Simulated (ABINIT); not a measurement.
# Selenium (P3_121, 3 atoms a cell): a self-consistent loop beyond G0W0, cycle by cycle, part 2 of 2

How far does self-consistency move the gap of Selenium (P3_121, 3 atoms a cell)?

ABINIT 10.8.3; PBE and many-body steps on it, plane waves. Known limits of the many-body steps: not at the basis limit; no spin-orbit coupling; coarse k mesh.

So far. Step 14 (QSGW, cycle 4): Against the cycle before, the gap moves by +0.028 eV.

### Step 17. QSGW, cycle 5

This step: QSGW on PBE, plane waves, norm-conserving pseudopotentials.

Input file run.abi:

```
acell 3*1.0 Angstrom
rprim 
  4.366199999998 0.000000000000 0.000000000000
  -2.183099999999 3.781240118002 0.000000000000
  0.000000000000 0.000000000000 4.953600000000
ntypat 1
znucl 34
natom 3
typat 1 1 1
xred 
  0.225400000000 0.000000000000 0.333333333333
  0.000000000000 0.225400000000 0.666666666667
  0.774600000000 0.774600000000 -0.000000000000
pp_dirpath "pseudos"
pseudos "Se.upf"
ecut 48
ngkpt 3 3 2
nshiftk 1
shiftk 0 0 0
kptopt 1
chksymbreak 0
istwfk *1
occopt 1
irdwfk 1
optdriver 4
nband 82
gwcalctyp 28
ecutsigx 48
symsigma 0
nkptgw 6
kptgw 
  0.0000000000 0.0000000000 0.0000000000
  0.3333333333 0.0000000000 0.0000000000
  0.3333333333 0.3333333333 0.0000000000
  0.0000000000 0.0000000000 0.5000000000
  0.3333333333 0.0000000000 0.5000000000
  0.3333333333 0.3333333333 0.5000000000
bdgw 
  31 53
  31 53
  31 53
  31 53
  31 53
  31 53
ecuteps 3.2
irdscr 1
ppmodel 1
irdqps 1
rhoqpmix 0.3
indata_prefix "in"
outdata_prefix "out"
tmpdata_prefix "tmp"
```

Started as:

```bash
$ OMP_NUM_THREADS=1 mpirun -n 4 abinit run.abi > log
```

Elapsed: 81 s, on 4 MPI ranks of Arm Neoverse V2, shared host; peak memory 2.5 GiB.

This step gave:

* quasiparticle gap on the mesh: 2.107 eV
* gap of the density functional on the mesh: 1.261 eV
* k of the valence top: 0.3333, 0.3333, 0.5
* k of the conduction bottom: 0, 0, 0.5
* least direct quasiparticle gap on the computed points: 2.121 eV

Against the cycle before, the gap moves by +0.017 eV.

### Step 18. Screening, 3×3×2 mesh, 82 bands, screening to 87.1 eV

This step: RPA screening on PBE, plane waves, norm-conserving pseudopotentials.

Input file run.abi:

```
acell 3*1.0 Angstrom
rprim 
  4.366199999998 0.000000000000 0.000000000000
  -2.183099999999 3.781240118002 0.000000000000
  0.000000000000 0.000000000000 4.953600000000
ntypat 1
znucl 34
natom 3
typat 1 1 1
xred 
  0.225400000000 0.000000000000 0.333333333333
  0.000000000000 0.225400000000 0.666666666667
  0.774600000000 0.774600000000 -0.000000000000
pp_dirpath "pseudos"
pseudos "Se.upf"
ecut 48
ngkpt 3 3 2
nshiftk 1
shiftk 0 0 0
kptopt 1
chksymbreak 0
istwfk *1
occopt 1
irdwfk 1
optdriver 3
nband 82
ecuteps 3.2
inclvkb 2
awtr 1
symchi 1
gwcalctyp 28
mbpt_sciss 1.021 eV
nqptdm 1
qptdm 
  0 0 0
indata_prefix "in"
outdata_prefix "out"
tmpdata_prefix "tmp"
```

Wall time 12 s (4 MPI ranks); peak memory 1.6 GiB.

This step gave:

```
ε∞ with local fields, on this mesh, along the program's q direction : 11.48
the same without local fields                                       : 12.93
plasma frequency                                                    : 34.84 eV
plane waves in the screening matrix                                 : 157
```

This screening uses the functional's bands under a rigid shift, the mean opening of the cycle before.

### Step 19. Screening, 3×3×2 mesh, 82 bands, screening to 87.1 eV

This step: RPA screening on PBE from quasiparticle energies and orbitals, plane waves, norm-conserving pseudopotentials.

Edit run.abi of step 18 so:

```diff
@@ -30,7 +30,11 @@
 symchi 1
+irdqps 1
 gwcalctyp 28
-mbpt_sciss 1.021 eV
-nqptdm 1
+nqptdm 5
 qptdm 
-  0 0 0
+  0.3333333333 0.0000000000 0.0000000000
+  0.3333333333 0.3333333333 0.0000000000
+  0.0000000000 0.0000000000 0.5000000000
+  0.3333333333 0.0000000000 0.5000000000
+  0.3333333333 0.3333333333 0.5000000000
 indata_prefix "in"
```

Input file mrgscr.stdin:

```
2
merged
q0_SCR
out_SCR
1
```

Started as:

```bash
$ OMP_NUM_THREADS=1 mpirun -n 4 abinit run.abi > log; mrgscr < mrgscr.stdin
```

Wall time 19 s (4 MPI ranks); peak memory 1.4 GiB.

Numbers from this step:

```yaml
plasma_frequency: 34.84 eV
plane_waves_in_the_screening_matrix: 157
```

This screening reads the quasiparticle levels of the cycle before.

### Step 20. QSGW, cycle 6

This step: QSGW on PBE, plane waves, norm-conserving pseudopotentials.

Edit run.abi of step 19 so:

```diff
@@ -24,12 +24,10 @@
 irdwfk 1
-optdriver 3
+optdriver 4
 nband 82
-ecuteps 3.2
-inclvkb 2
-awtr 1
-symchi 1
-irdqps 1
 gwcalctyp 28
-nqptdm 5
-qptdm 
+ecutsigx 48
+symsigma 0
+nkptgw 6
+kptgw 
+  0.0000000000 0.0000000000 0.0000000000
   0.3333333333 0.0000000000 0.0000000000
@@ -39,2 +37,14 @@
   0.3333333333 0.3333333333 0.5000000000
+bdgw 
+  31 53
+  31 53
+  31 53
+  31 53
+  31 53
+  31 53
+ecuteps 3.2
+irdscr 1
+ppmodel 1
+irdqps 1
+rhoqpmix 0.3
 indata_prefix "in"
```

Started as:

```bash
$ OMP_NUM_THREADS=1 mpirun -n 4 abinit run.abi > log
```

The job ended after 81 s (4 MPI ranks; peak memory 2.5 GiB; 5.4 min of CPU time).

Numbers from this step:

- quasiparticle gap on the mesh: 2.115 eV
- gap of the density functional on the mesh: 1.261 eV
- k of the valence top: 0.3333, 0.3333, 0.5
- k of the conduction bottom: 0, 0, 0.5
- least direct quasiparticle gap on the computed points: 2.126 eV

Against the cycle before, the gap moves by +0.008 eV.

### Step 21. Side by side

Times are wall times on 4 MPI ranks of Arm Neoverse V2, shared host, good to a factor of about two. A run's time includes the screening step that it read.

```csv
run,mesh,bands,screening cutoff (eV),DFT gap (eV),gap on the mesh (eV),direct (eV),ε∞ used,time
G0W0,3×3×2,82,87.1,1.261,1.904,1.904,15.72,34 s
"QSGW, cycle 1",3×3×2,82,87.1,1.261,1.939,2.046,15.72,1.8 min
"QSGW, cycle 2",3×3×2,82,87.1,1.261,2.006,2.087,11.79,1.9 min
"QSGW, cycle 3",3×3×2,82,87.1,1.261,2.062,2.104,11.62,1.9 min
"QSGW, cycle 4",3×3×2,82,87.1,1.261,2.090,2.113,11.55,1.9 min
"QSGW, cycle 5",3×3×2,82,87.1,1.261,2.107,2.121,11.50,1.9 min
"QSGW, cycle 6",3×3×2,82,87.1,1.261,2.115,2.126,11.48,1.9 min
```

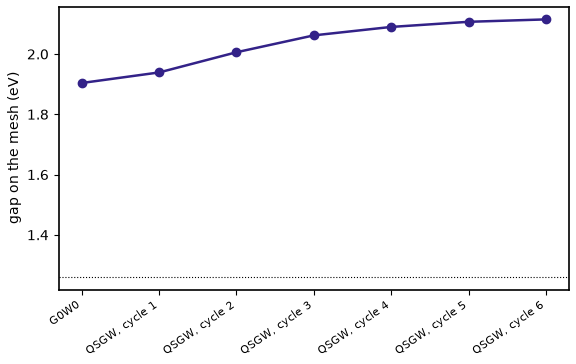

The gap through the cycles; the dotted line is the starting gap.

### Step 22. Outcome

```json
{
  "G0W0": "1.904 eV",
  "QSGW, cycle 1": "1.939 eV",
  "QSGW, cycle 2": "2.006 eV",
  "QSGW, cycle 3": "2.062 eV",
  "QSGW, cycle 4": "2.090 eV",
  "QSGW, cycle 5": "2.107 eV",
  "QSGW, cycle 6": "2.115 eV",
  "known limits": "not at the basis limit; no spin-orbit coupling; coarse k mesh"
}
```

What this shows: Only the bands that the input lists are updated; the others, empty or deep, keep the functional's energies or take a rigid shift. QSGW ends at 2.11 eV, +0.21 eV from G0W0, after 6 cycles that took 11 min beside the first screening; the last moved the gap by 0.008 eV. Against experiment, by QSGW, cycle 6: the gap of 2.11 eV lies +0.43 eV from the measured 1.68 eV (electronic, 78 K, 2023); the gap of 2.11 eV lies +0.16 eV from the measured 1.95 ± 0.04 eV (optical, 2017). An exciton line or allowed optical edge lies below the quasiparticle gap by the binding energy; a forbidden edge can push the onset above it. These are gaps on the mesh, at modest bands and cutoff. The calculation has static nuclei and no excitons; a measured gap holds zero-point and thermal motion, which mostly lowers it. Bands and cutoff are finite, so the gap is not at the basis limit. The miss can reach some tenths of an eV and take either sign; the mesh is an error of its own. A denser mesh or path gives a starting gap of 1.03 eV: the GW mesh misses a band edge, so its gaps are not the fundamental one. The 3×3×2 mesh is coarse for this cell, which bears on the long-range parts of exchange and screening. In the updated screening the q = 0 part is built from Kohn-Sham bands under a rigid shift, the other q from the quasiparticle levels. The many-body steps are scalar-relativistic: spin-orbit coupling is not in them.

[Paths, hosts, dates, memory and timing lines, banners, echoed tables and standing remarks are left out of the program output.]

[Logs are printed without paths, hosts, clocks, repeated set-up lines and the standing remarks that a program may print on its own settings, such as how far it seeks lower states.]

[Runs of the session that timed out or met a known fault of the program may be left out.]

[Hosts, paths, dates, database ids (printed as entryN), source tags and the programs' standing remarks are cut or masked in the printed files.]

[G0W0 gaps are taken among the corrected bands and points alone; a level outside them can change the order at an edge.]

[Where the unnamed code stands beside ABINIT at settings called matched, ABINIT's density can come from a denser mesh and the files from another edition; pairs whose starting gaps differed by over 0.03 eV were left out, so agreement reads better than it is.]
